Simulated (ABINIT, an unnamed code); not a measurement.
CsCaH3 (Pm-3m), treated twice.

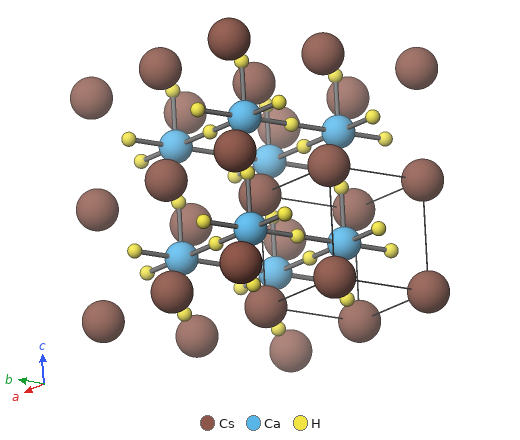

The structure (caesium brown, calcium blue, hydrogen yellow). 2×2×2 cells are drawn. Some periodic images of atoms are drawn too.

```xyz
5
Lattice="4.6212 0.0000 0.0000 0.0000 4.6212 0.0000 0.0000 0.0000 4.6212" Properties=species:S:1:pos:R:3 pbc="T T T"
Cs    0.0000    0.0000    0.0000
Ca    2.3106    2.3106    2.3106
H     2.3106    0.0000    2.3106
H     0.0000    2.3106    2.3106
H     2.3106    2.3106    0.0000
```

The cell and positions are those that the Materials Project relaxed with its own functionals (PBE, PBE+U or r2SCAN), kept fixed. Spin-orbit coupling is left out unless a run names it.

The first (ABINIT, G0W0 on LDA, norm-conserving files, 2×2×2 mesh, 76 bands, screening to 114.3 eV, Godby-Needs plasmon pole) moved the gap on the mesh from 2.81 eV to 5.09 eV.

Question: What gap does the second give (unnamed code, G0W0 on LDA, PAW, 2×2×2 mesh, 76 bands, screening to 114.29 eV, contour deformation)?

5.00 eV, that is −0.09 eV from the first. The starting gaps already differ by −0.02 eV, and the corrections by −0.06 eV.

In the G0W0 run levels were corrected at 2 k points alone, so a gap called «on the mesh» is the least over those, and an edge elsewhere would be missed.

The 2×2×2 mesh is coarse for this cell (its supercell is 9 Å along the shortest edge). The RPA ε∞ on it, from the LDA start, is 4.38; such meshes misread the long-range screening, most where the gap is narrow.

Wall times in the study that this comes from, which may hold more runs than are used here (LDA, CsCaH3, 5 atoms), all on 1 thread of Arm Neoverse V2, shared host:

| program | run | k-mesh | cutoff | bands | empty bands | screening cutoff | frequencies | wall time |
| --- | --- | --- | --- | --- | --- | --- | --- | --- |
| unnamed code | G0W0 | 2×2×2 | 420 eV | – | 65 | 114.3 eV | contour deformation | 3.3 s |

Each time is that of one step. Some steps read the files of earlier runs, which need not all be listed here.

[Paths, hosts, dates, memory and timing lines, banners, echoed tables and standing remarks are left out of the program output.]

[Logs are printed without paths, hosts, clocks, repeated set-up lines and the standing remarks that a program may print on its own settings, such as how far it seeks lower states.]

[Runs of the session that timed out or met a known fault of the program may be left out.]

[Hosts, paths, dates, database ids (printed as entryN), source tags and the programs' standing remarks are cut or masked in the printed files.]

[G0W0 gaps are taken among the corrected bands and points alone; a level outside them can change the order at an edge.]

[Where the unnamed code stands beside ABINIT at settings called matched, ABINIT's density can come from a denser mesh and the files from another edition; pairs whose starting gaps differed by over 0.03 eV were left out, so agreement reads better than it is.]
